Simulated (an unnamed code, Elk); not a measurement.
**Second-order optical response of RbLuSeS (model structure)**

Aim: the second-order susceptibility of RbLuSeS (model structure), which has no centre of inversion. The structure is a model built here, which may or may not match a known phase. It was built so: 1 of the 2 Se atoms of the cell replaced by S in the R-3m structure of RbLuSe2. The cell is first relaxed with the unnamed code.

Program: Elk 11.2.3 (patched build). Level of theory: DFT, LDA, all-electron APW+lo, Dirac cores, scalar-relativistic bands, independent-particle optical response without local fields. Results are calculated unless marked as measured.

## 1. Set-up

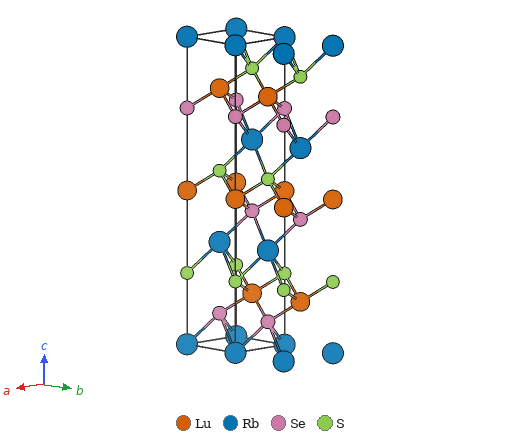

The starting structure, seen from a free direction (lutetium orange, rubidium blue, selenium pink, sulfur green). 1×2×1 cells are drawn. This picture shows the conventional cell, with its axes. Bonds to atoms that aren't drawn are left out. Some periodic images of atoms are drawn too.

## 2. Relaxation

Spectra hang on bond lengths, so the cell is first brought to its minimum.

This step: DFT, LDA, plane-wave PAW, default files, scalar-relativistic, relaxation (unnamed code).

input.yaml

```yaml
crystal:
  lattice:
    - [2.02161893, 1.16718224, 7.70709377]
    - [-2.02161893, 1.16718224, 7.70709377]
    - [0.0, -2.33436447, 7.70709377]
  atoms:
    - { symbol: Lu, position: [0.5, 0.5, 0.5] }
    - { symbol: Rb, position: [0.0, 0.0, 0.0] }
    - { symbol: Se, position: [0.23179, 0.23179, 0.23179] }
    - { symbol: S, position: [0.76821, 0.76821, 0.76821] }
kpoints:
  mp_grid: { grid: [7, 7, 7] }
scf:
  occupations: { method: fermi_dirac, width: 0.05 }
hamiltonian:
  xc: lda
output:
  forces: true
  stress: true
relax:
  f_tol: 0.02
  max_steps: 50
  cell: {}
```

The run is started by

```console
dft run input.yaml --threads 2 --pin off --max-ram 5120MiB --backend cpu --events-out ev --progress --plain --runs-dir out
```

Numbers of over 12 decimals in the logs are rounded to 6 here.

Output:

```text
[...]
cell:  # Å, volume = 102.9803 Å³
    - [1.979377, 1.142794, 7.587636]
    - [-1.979377, 1.142794, 7.587636]
    - [0, -2.285588, 7.587636]
  atoms:
    - { symbol: Lu, position: [0.496729, 0.496729, 0.496729] }
    - { symbol: Rb, position: [0.00215785, 0.00215785, 0.00215785] }
    - { symbol: Se, position: [0.231871, 0.231871, 0.231871] }
    - { symbol: S, position: [0.769243, 0.769243, 0.769243] }
[key lines of the parts left out:]
SCF converged after 7 iterations
Free energy (F): -23923.755015 eV
Fermi energy:    9.130278 eV
P = ⅓ Tr σ = 0.0096 GPa (0.096 kbar)
```

Wall time 50 s (2 threads of Arm Neoverse V2, shared host); peak memory 0.46 GiB; 98 s of CPU time.

Step by step:

| step | energy less that of the first step (eV) | largest force component (eV/Å) | pressure (GPa) | volume (Å³) |
| --- | --- | --- | --- | --- |
| 1 | 0.0000 | 0.9493 | -2.99 | 109.11 |
| 2 | 0.0129 | 1.3369 | 1.92 | 101.64 |
| 3 | -0.1130 | 0.0692 | -0.32 | 103.78 |
| 4 | -0.1141 | 0.0653 | -0.05 | 102.94 |
| 5 | -0.1145 | 0.0085 | 0.01 | 102.98 |
| 6* | -0.1138 | 0.0086 | 0.01 | 102.98 |

Relaxation steps marked * repeat the geometry before them on a plane-wave basis chosen anew for their cell, so energy and pressure can jump there. Relaxation step 2 was tried and not accepted.

The run keeps the 6 symmetry operations that it works with, so distortions that break them were not tested.

| conventional cell, symmetrised | before | after | change |
| --- | --- | --- | --- |
| a (Å) | 4.043 | 3.959 | -2.1 % |
| b (Å) | 4.043 | 3.959 | -2.1 % |
| c (Å) | 23.121 | 22.763 | -1.5 % |
| volume (Å³/atom) | 27.28 | 25.75 | -5.6 % |

The atoms that moved most (Å, as changes of fractional coordinates times the final cell):

| atom | dx | dy | dz | length |
| --- | --- | --- | --- | --- |
| Lu1 | 0.000 | 0.000 | -0.074 | 0.074 |
| Rb2 | 0.000 | 0.000 | 0.049 | 0.049 |
| S4 | 0.000 | 0.000 | 0.024 | 0.024 |

The relaxed structure:

```cif
data_structure
_symmetry_space_group_name_H-M 'P 1'
_symmetry_Int_Tables_number 1
_cell_length_a 7.9244
_cell_length_b 7.9244
_cell_length_c 7.9244
_cell_angle_alpha 28.929
_cell_angle_beta 28.929
_cell_angle_gamma 28.929
_cell_volume 102.98
loop_
_atom_site_label
_atom_site_type_symbol
_atom_site_fract_x
_atom_site_fract_y
_atom_site_fract_z
_atom_site_occupancy
Lu1 Lu 0.49673 0.49673 0.49673 1
Rb2 Rb 0.00216 0.00216 0.00216 1
Se3 Se 0.23187 0.23187 0.23187 1
S4 S 0.76924 0.76924 0.76924 1
```

The relaxation ends with a largest force component of 0.0086 eV/Å and a pressure of 0.01 GPa.

## 3. Ground state

First the ground state: is it a metal or has it a gap?

This step: DFT, LDA, all-electron APW+lo, Dirac cores, scalar-relativistic bands, ground state (Elk 11.2.3 (patched build)).

elk.in

```
tasks
  0
  120

xctype
  3

nempty
  10

lorbcnd
  .true.

rgkmax
  7.0

swidth
  0.0018375

maxscl
  100

epsengy
  1e-05

sppath
  './'

avec
  3.7404809877 2.1595677082 14.3385531714
  -3.7404809877 2.1595677082 14.3385531714
  0.0000000000 -4.3191354072 14.3385531729

atoms
  4
  'Lu.in'
  1
  0.4967288538 0.4967288538 0.4967288538   0.000 0.000 0.000
  'Rb.in'
  1
  0.0021578470 0.0021578470 0.0021578470   0.000 0.000 0.000
  'Se.in'
  1
  0.2318707827 0.2318707827 0.2318707827   0.000 0.000 0.000
  'S.in'
  1
  0.7692425165 0.7692425165 0.7692425165   0.000 0.000 0.000

ngridk
  6 6 6

vkloff
  0.2500 0.5000 0.6250
```

The run is started by

```console
OMP_NUM_THREADS=2 elk
```

Output:

```text
┌─────────────────────────┐
│ Elk code version 11.2.3 │
└─────────────────────────┘

All units are atomic (Hartree, Bohr, etc.)

┌─────────────────────────────────────────────────┐
│ Ground-state run starting from atomic densities │
└─────────────────────────────────────────────────┘

Lattice vectors :
   3.740480988       2.159567708       14.33855317
  -3.740480988       2.159567708       14.33855317
   0.000000000      -4.319135407       14.33855317

Reciprocal lattice vectors :
  0.8398900205      0.4849107295      0.1460673944
[...]
interstitial                :    6.052229729
 muffin-tins (core leakage)
  species : 1 (Lu)
[...]
species : 2 (Rb)
[...]
species : 3 (Se)
   atom 1                    :    32.60729809     (  0.5847526105E-04)
  species : 4 (S)
   atom 1                    :    14.58351753     (  0.6441135441E-04)
 total in muffin-tins        :    151.9477703
 total calculated charge     :    157.9973747
 total charge                :    158.0000000
 error                       :   0.2625298133E-02

┌──────────────────────────────┐
│ Self-consistent loop stopped │
└──────────────────────────────┘

Wrote STATE.OUT
[key lines of the parts left out:]
total energy                :     -20375.606967087
```

Numbers from this step:

| Property | Result |
| --- | --- |
| total energy | -20376 Ha |
| Fermi energy | 5.103 eV |
| DOS at the Fermi level | 2.93e-8 states/eV/cell |
| gap on the k-mesh | 1.738 eV |
| direct gap on the mesh | 2.586 eV |

There is a gap, 1.74 eV on this mesh (points off the mesh can give less).

## 4. Independent particles

With the density converged, the vertical transitions are summed over the zone.

This step: DFT, LDA, all-electron APW+lo, Dirac cores, scalar-relativistic bands, independent-particle optical response without local fields (Elk 11.2.3 (patched build)).

elk.in: that of step 3 with these lines changed.

```diff
@@ -1,4 +1,7 @@
 tasks
-  0
-  120
+  121
+
+optcomp
+  1 1
+  3 3
 
@@ -17,9 +20,7 @@
 swidth
-  0.0018375
+  0.0036749
 
-maxscl
-  100
-
-epsengy
-  1e-05
+wplot
+  400 100 0
+  0.0 1.10248
```

The run is started by

```console
OMP_NUM_THREADS=2 elk
```

Output:

```text
┌─────────────────────────────────┐
│ Elk code version 11.2.3 started │
└─────────────────────────────────┘

┌────────────────────┐
│ Current task : 121 │
└────────────────────┘
Info(checkmt): changed muffin-tin radius of species 1 (Lu) from   2.8000 to   2.7881
Info(checkmt): changed muffin-tin radius of species 3 (Se) from   2.4000 to   2.3898

Info(findsymcrys): atomic basis shift (lattice) :
  0.5032711462      0.5032711462      0.5032711462
See GEOMETRY.OUT for new atomic positions

Info(dielectric):
 dielectric tensor written to EPSILON_ij.OUT
 optical conductivity written to SIGMA_ij.OUT
 for components
  i = 1, j = 1
  i = 3, j = 3

┌──────────────────┐
│ Elk code stopped │
└──────────────────┘
```

Numbers from this step:

- electronic dielectric constant ε∞, mean over x, y and z (by symmetry where fewer were run): 6.468

The Im ε has structure finer than the step of the table below, so its rows give means over 2 eV, whole bins alone (the curve runs from 0 to 23.6 eV). Peaks (eV: height): E ∥ x 3.3: 11.3, 7.0: 8.37; E ∥ z 3.3: 5.21, 4.2: 5.05, 6.1: 7.52, 7.3: 8.07.

Sum at mesh points, not converged in k; values under the direct gap are tails of Lorentzian lines. Im ε against photon energy; means over each step:

| photon energy (eV) | E ∥ x | E ∥ z |
| --- | --- | --- |
| 2 | 1.31 | 0.590 |
| 4 | 5.94 | 4.34 |
| 6 | 6.52 | 6.43 |
| 8 | 4.66 | 6.06 |
| 10 | 2.19 | 2.42 |
| 12 | 1.36 | 1.06 |
| 14 | 1.39 | 0.997 |
| 16 | 1.30 | 1.30 |
| 18 | 0.899 | 0.894 |
| 20 | 0.562 | 0.795 |
| 22 | 0.459 | 0.351 |

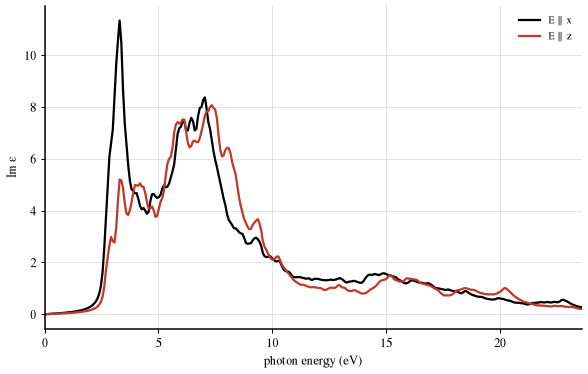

Im ε, plotted against photon energy.

## 5. Second-harmonic generation

The second-order response, which needs sums over three bands.

This step: DFT, LDA, all-electron APW+lo, Dirac cores, scalar-relativistic bands, independent-particle second-harmonic generation (Elk 11.2.3 (patched build)).

elk.in: that of step 4 with these lines changed.

```diff
@@ -1,7 +1,9 @@
 tasks
-  121
+  125
 
 optcomp
-  1 1
-  3 3
+  1 1 2
+  1 1 3
+  3 1 1
+  3 3 3
 
@@ -23,4 +25,4 @@
 wplot
-  400 100 0
-  0.0 1.10248
+  240 100 0
+  0.0 0.2205
```

The run is started by

```console
OMP_NUM_THREADS=2 elk
```

Output:

```text
┌─────────────────────────────────┐
│ Elk code version 11.2.3 started │
└─────────────────────────────────┘

Info(elk): several copies of Elk may be running in this path
(this could be intentional, or result from a previous crash,
 or arise from an incorrect MPI compilation)

┌────────────────────┐
│ Current task : 125 │
└────────────────────┘
Info(checkmt): changed muffin-tin radius of species 1 (Lu) from   2.8000 to   2.7881
Info(checkmt): changed muffin-tin radius of species 3 (Se) from   2.4000 to   2.3898

Info(findsymcrys): atomic basis shift (lattice) :
  0.5032711462      0.5032711462      0.5032711462
See GEOMETRY.OUT for new atomic positions

Info(nonlinopt):
 Following the convention in Phys. Rev. B 48, 11705 (1993) and
 Phys. Rev. B 53, 10751 (1996), the second-order response
 functions χ_II(-2ω;ω,ω), η_II(-2ω;ω,ω) and i/2ω σ_II(-2ω;ω,ω)
 were written to the files CHI_II_2WWW_abc.OUT,
 ETA_II_2WWW_abc.OUT and SIGMA_II_2WWW_abc.OUT, respectively

 The total second-order response function χ(-2ω;ω,ω) was
 written to the file CHI_2WWW_abc.OUT

 This was done for Cartesian components :
  a = 1, b = 1, c = 2
  a = 1, b = 1, c = 3
  a = 3, b = 1, c = 1
  a = 3, b = 3, c = 3

┌──────────────────┐
│ Elk code stopped │
└──────────────────┘
```

Read-outs, printed or worked out from the files:

- largest chi(2) component at low energy: 31.21 pm/V
- largest chi(2) at a resonance: 483.8 pm/V

Sum at mesh points, not converged in k. Table of |χ(2)(−2ω;ω,ω)| by pump photon energy:

| pump photon energy (eV) | xxy (pm/V) | xxz (pm/V) | zxx (pm/V) | zzz (pm/V) |
| --- | --- | --- | --- | --- |
| 0.5 | 46.6 | 36.5 | 34.3 | 14.3 |
| 1.0 | 119 | 66.1 | 50.6 | 22.4 |
| 1.5 | 448 | 250 | 177 | 71.0 |
| 2.0 | 214 | 157 | 84.3 | 34.8 |
| 2.5 | 109 | 139 | 225 | 55.6 |
| 3.0 | 61.3 | 61.2 | 198 | 39.8 |
| 3.5 | 43.4 | 24.9 | 17.6 | 4.87 |
| 4.0 | 44.6 | 12.4 | 57.3 | 19.4 |
| 4.5 | 40.8 | 8.88 | 46.6 | 27.4 |
| 5.0 | 31.4 | 6.35 | 40.6 | 17.3 |
| 5.5 | 29.8 | 4.29 | 23.4 | 15.4 |

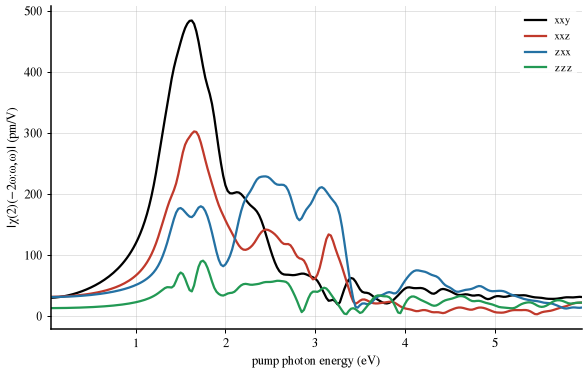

|χ(2)(−2ω;ω,ω)|, plotted against pump photon energy.

## 6. Results

- electronic dielectric constant ε∞, mean over x, y and z (by symmetry where fewer were run) (independent particles): 6.47
- largest chi(2) component at low energy (second-harmonic generation, xxz): 31.2 pm/V

The largest component at low energy is 31.2 pm/V; the highest resonance of the components run reaches 484 pm/V on the program's fine grid, a height that hangs on mesh and broadening. Excitons and phonon-assisted transitions are missing, and so are local fields; LDA gaps are as a rule too small, which pulls the onset down and ε∞ up. Spin-orbit coupling is left out although heavy atoms are present. The curves end at 24 eV, about where the summed bands run out. In the base run the sum runs over mesh points 0.31 Å⁻¹ apart with no interpolation, so peaks are partly noise of the mesh, and static values can be far off. The mesh is shifted off Γ, so gaps read from it can miss the band edges. These are independent-particle sums without local fields or excitons, and a gap that is too small makes χ(2) too large. The shifted mesh holds no −k partners, which leaves spurious terms in χ(2) at low energy. Second-order sums converge slowly in k, and this mesh is coarse, so single components can be off by a large factor. Besides steps told in other documents, this task had 4 steps that ran out of time; those not told in a step above aren't shown.

[Machine, clock and banner lines and Python warnings are left out of the logs.]

[Logs are printed without paths, hosts, clocks, repeated set-up lines and the standing remarks that a program may print on its own settings, such as how far it seeks lower states.]

[Hosts, paths, dates, database ids (printed as entryN), source tags and the programs' standing remarks are cut or masked in the printed files.]
